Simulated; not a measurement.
**Energy of Mo3PtSi6 along a shift of atoms along one path**

System: Mo3PtSi6 (slab, 10 atoms in the cell).
Method: DFT PBEsol, scalar-relativistic, plane waves, PAW, no spin polarisation.

The 6 runs differ only in the geometry, by a shift of atoms along one path in a fixed cell. The shift s is measured from run 4: Pt10 moves along the Cartesian direction (0.00, 0.00, 1.00). The structure derives from an entry of the Crystallography Open Database.

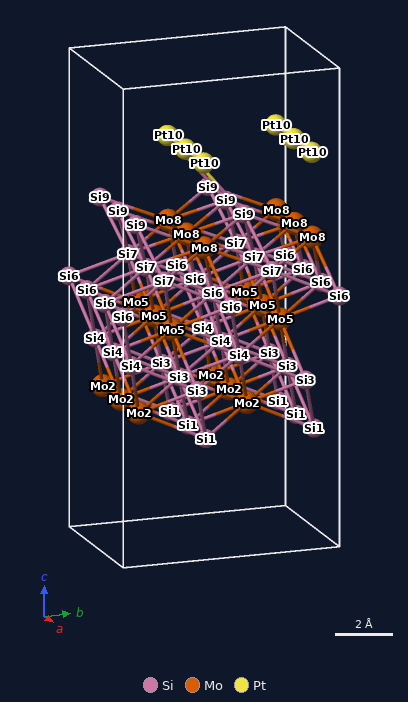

Figure 1. The structure of run 4 (ball-and-stick view of the 3 × 2 repeat of the cell, with the vacuum cut short, seen slightly off an axis; atoms are numbered from 1 in the order of the input). An atom can appear more than once, as a periodic image.

**Input of run 4**
```yaml
crystal:
  lattice:
    - [3.1900701689, 0.0, 0.0]
    - [-1.5950350845, 4.2234640872, 0.0]
    - [0.0, 0.0, 26.8870703529]
  atoms:
    - { symbol: Si, position: [0.429898355, 0.85979671, 0.3161370833] }
    - { symbol: Mo, position: [0.1426273684, 0.2852547368, 0.3529469047] }
    - { symbol: Si, position: [0.8553563818, 0.7107127636, 0.3897567261] }
    - { symbol: Si, position: [0.5725257234, 0.1450514468, 0.4259975806] }
    - { symbol: Mo, position: [0.2844988449, 0.5690762639, 0.4626677084] }
    - { symbol: Si, position: [0.9983956533, 0.9967586853, 0.5002320634] }
    - { symbol: Si, position: [0.7135468421, 0.4269292875, 0.5368272754] }
    - { symbol: Mo, position: [0.4216757548, 0.8438466265, 0.5702358158] }
    - { symbol: Si, position: [0.1319138935, 0.2624964794, 0.6037350739] }
    - { symbol: Pt, position: [0.8819138935, 0.7624964794, 0.6924812683] }
basis:
  ecutwfc: 420
kpoints:
  mp_grid: { grid: [10, 7, 1] }
hamiltonian:
  xc: pbesol
scf:
  occupations: { method: gaussian, width: 0.1 }
output:
  forces: true
  stress: true
  eigenvalues: true
  write_density: true
  write_potential: true
  elf: true
  volumetric_format: npy
efield:
  axis: 3
  dipole_correction: true
  ramp_width: 0.04
```

Command:
```bash
dft run input.yaml --threads 2 --pin off --max-ram 5120MiB --backend cpu --events-out ev --progress --plain --runs-dir out
```

Run 5 differs from it as follows:
```diff
-    - { symbol: Pt, position: [0.8819138935, 0.7624964794, 0.6924812683] }
+    - { symbol: Pt, position: [0.8819138935, 0.7624964794, 0.7222353467] }
```

**Results, with one run withheld**

| run | shift s of Pt10 (Å) | free energy per atom, from the lowest run given (meV) | force along the path (eV/Å) |
| --- | --- | --- | --- |
| 1 | −1.5000 | 24.91 | 4.476 |
| 2 | −0.9000 | 0.00 | −2.044 |
| 3 | −0.5000 | 105.82 | −2.968 |
| 4 | 0.0000 | 247.44 | −2.501 |
| 5 | 0.8000 | ? | ? |
| 6 | 1.8000 | 433.56 | −0.174 |

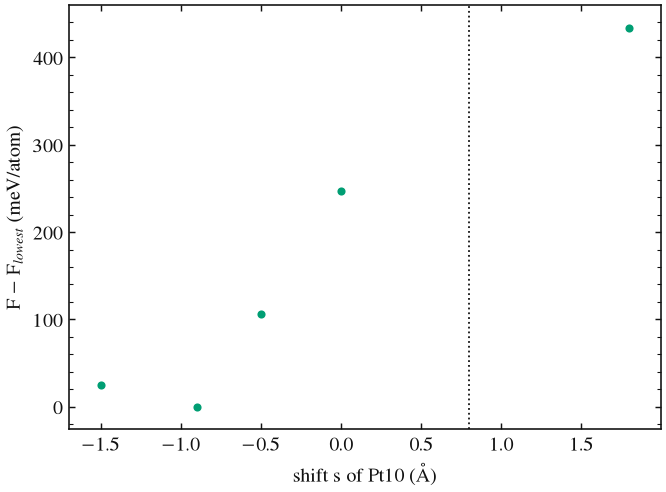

Figure 2. Free energy per atom of the runs given; the dotted line marks run 5.

Fit the runs given and predict run 5.

A cubic polynomial in the coordinate, fitted to the 5 runs given, misses them by at most 11.96 meV per atom. With x = s + 0.2200, it reads F = 178.47 + 324.85 x + 59.143 x² − 77.96 x³ (meV per atom). At run 5 it gives 488.62 meV per atom, and the run itself gives 385.64. The slope of the fit gives a force −dF/ds of −2.022 eV/Å along the path (summed over the atoms that move), and the printed forces give −0.988 eV/Å. The fit has its minimum at s = −1.1725 Å. The fit misses that run by 102.98 meV per atom.

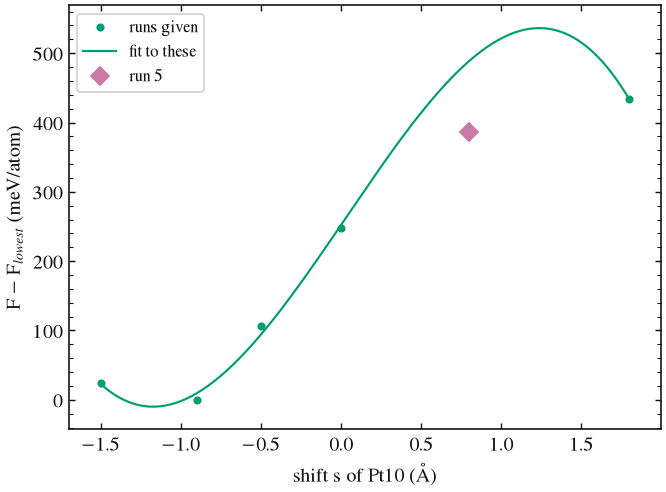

Figure 3. The fit and the withheld run.

**Output, shortened to warnings, some set-up lines, iterations and results (run 5)**
```
WARN: The input density's exchange-correlation potential varies sharply where the density is thin. Do not read a vacuum level from v_tot or v_xc, or from such a field of the output density. On a cell that repeats whose density bears no net charge and no dipole along the vacuum's axis use v_es (v_loc + v_h of the components); under efield.dipole_correction with no amplitude use v_es + v_field, …
Basis set: ecut = 420 eV, 7131 PW (Γ), exchange–correlation on 48×64×360 points (8 copies of the dense FFT grid, shifted against one another)
Symmetry: 1 space group operations
k-points: 36 of 70 (time reversal used)
Initial density: superposition of atomic densities (neutral atoms: chi_scale 0, normalization atom), corrected by the library's trained network
[...]
SCF iter   1: F=—  HF=-30801.964838 eV  |F-HF|=—  |Δ(HF+E_count)|=         —  Δρ=6.65e-3  dr2=6.92e-1  ethr=1.77e-3  p=-0.059 e·Å  D=-2.97e-2 V/Å  ΔV_dip=0.80 eV  …
SCF iter   2: F=—  HF=-30801.956978 eV  |F-HF|=—  |Δ(HF+E_count)|=   7.86e-3  Δρ=6.29e-3  dr2=1.89e-1  ethr=8.23e-4  p=-0.072 e·Å  D=-3.61e-2 V/Å  ΔV_dip=0.97 eV  …
SCF iter   3: F=—  HF=-30801.940669 eV  |F-HF|=—  |Δ(HF+E_count)|=   1.63e-2  Δρ=3.85e-3  dr2=4.30e-2  ethr=2.25e-4  p=-0.072 e·Å  D=-3.57e-2 V/Å  ΔV_dip=0.96 eV  …
SCF iter   4: F=—  HF=-30801.936455 eV  |F-HF|=—  |Δ(HF+E_count)|=   4.21e-3  Δρ=8.04e-4  dr2=2.26e-3  ethr=5.12e-5  p=-0.070 e·Å  D=-3.51e-2 V/Å  ΔV_dip=0.94 eV  …
SCF iter   5: F=—  HF=-30801.936310 eV  |F-HF|=—  |Δ(HF+E_count)|=   1.45e-4  Δρ=2.12e-4  dr2=5.86e-4  ethr=2.70e-6  p=-0.071 e·Å  D=-3.57e-2 V/Å  ΔV_dip=0.96 eV  …
SCF iter   6: F=—  HF=-30801.936353 eV  |F-HF|=—  |Δ(HF+E_count)|=   4.29e-5  Δρ=1.85e-4  dr2=2.18e-4  ethr=6.97e-7  p=-0.072 e·Å  D=-3.58e-2 V/Å  ΔV_dip=0.96 eV  …
SCF iter   7: F=—  HF=-30801.936351 eV  |F-HF|=—  |Δ(HF+E_count)|=   2.03e-6  Δρ=8.96e-5  dr2=4.57e-5  ethr=2.59e-7  p=-0.072 e·Å  D=-3.59e-2 V/Å  ΔV_dip=0.97 eV  …
SCF iter   8: F=—  HF=-30801.936193 eV  |F-HF|=—  |Δ(HF+E_count)|=   1.58e-4  Δρ=1.95e-5  dr2=1.81e-6  ethr=5.44e-8  p=-0.072 e·Å  D=-3.59e-2 V/Å  ΔV_dip=0.97 eV  …
SCF iter   9: F=—  HF=-30801.936196 eV  |F-HF|=—  |Δ(HF+E_count)|=   3.07e-6  Δρ=5.81e-6  dr2=2.50e-7  ethr=2.15e-9  p=-0.072 e·Å  D=-3.59e-2 V/Å  ΔV_dip=0.97 eV  …
SCF iter  10: F=-30801.936197 eV  HF=-30801.936197 eV  |F-HF|=7.54e-8  |Δ(HF+E_count)|=   3.53e-7  Δρ=2.20e-6  dr2=3.57e-8  ethr=1.19e-10  p=-0.072 e·Å  D=-3.60e-2 V/Å  …
SCF 1 converged in 10 iterations: F = -30801.936197 eV  dr2 = 3.57e-8
WARN: The input density's exchange-correlation potential varies sharply where the density is thin. Do not read a vacuum level from v_tot or v_xc, or from such a field of the output density. On a cell that repeats whose density bears no net charge and no dipole along the vacuum's axis use v_es …
SCF converged after 10 iterations
Free energy (F): -30801.936197 eV
Harris-Foulkes:  -30801.936197 eV  (|F-HF|=7.54e-8)
Internal energy: -30801.881326 eV  (E = F + TS)
E sigma→0 (E₀):  -30801.908761 eV
Entropy (-TS):   -0.054870 eV (-5.487 meV/atom)
Fermi energy:    2.655659 eV
Dipole field:    D = -0.036031 V/Å  (p = -0.072133 e·Å, saw-weighted, corrected)
Work function:   Φ+ = 5.9856 eV   Φ− = 5.0168 eV
[...]
```

The program warns: the exchange-correlation potential is rough where the density is thin. Spin–orbit coupling is left out, which matters for Pt.

Timing: 6 timed runs behind this (PBEsol single point; inputs of 10 atoms) took 25 to 30 s of wall time each (median 26 s), on 2 threads of Intel Xeon 6975P-C (Granite Rapids). The hosts were shared, and the program was a development build.
